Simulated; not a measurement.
**Fe: density, localisation and related maps**

```
CELL_PARAMETERS angstrom
2.99688 0.00000 0.00000
0.00000 3.88348 0.00000
0.00000 0.00000 3.93021
ATOMIC_POSITIONS crystal
Fe 0.00000 0.00000 0.00000
Fe 0.50000 0.50000 0.00000
Fe 0.50000 0.00000 0.50000
Fe 0.00000 0.50000 0.50000
```

Space group Fmmm; a structure from a database of computed crystals, not necessarily the ambient phase; computed pressure about −18 GPa in this cell; spin-polarised.

The calculation used an electronic-structure code, DFT, LDA, PAW with the program's default frozen-core files, scalar-relativistic.

The density is the valence pseudo-density of a PAW calculation; it isn't the true density close to the nuclei.

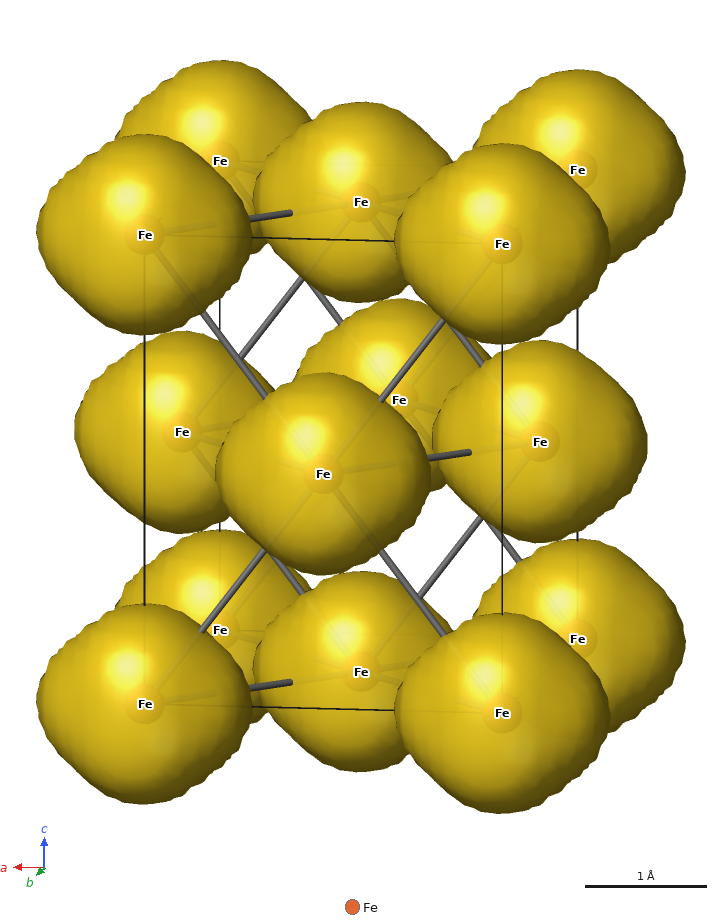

Figure 1. Isosurface of the spin density (up minus down) at +0.15 e/Å³ (yellow), seen at an oblique angle. Sticks mark near contacts.

**Where is the spin, and how is it ordered?**

The spin density sits on Fe: +2.2 μB (×4) in one cell of 4 atoms: parallel moments, as they must be, since the calculation's own cell holds one magnetic site. The cell of the calculation (1 atoms) carries 2.2 μB of net spin moment.

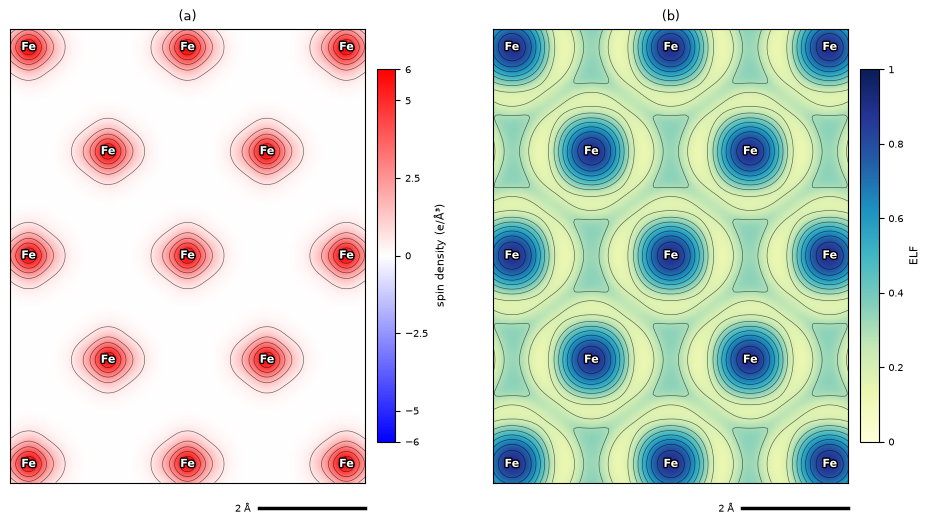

Figure 2. (a) magnetisation density (up minus down); (b) ELF on the (010) plane of the conventional cell.

**What does the map show?**

- The plane passes through Fe nuclei.
- Fe–Fe (2.47 Å): the ELF is about 0.25 at the midpoint (no localised pair shows between them).
- The features right at Fe lie inside the PAW spheres, where the map follows smoothed inner orbitals and isn't to be read closely.

**Metal or insulator at this level of theory?**

It is metallic or semimetallic at this level of theory: no gap opens.

The run behind this took 6.1 s (wall time) on 2 threads of Arm Neoverse V1, with a peak memory of 0.33 GiB. Launch command: `dft run input.yaml --threads 2 --pin off --max-ram 5120MiB --backend cpu --events-out ev --progress --plain --runs-dir out`. The host was shared, and the program was a development build.
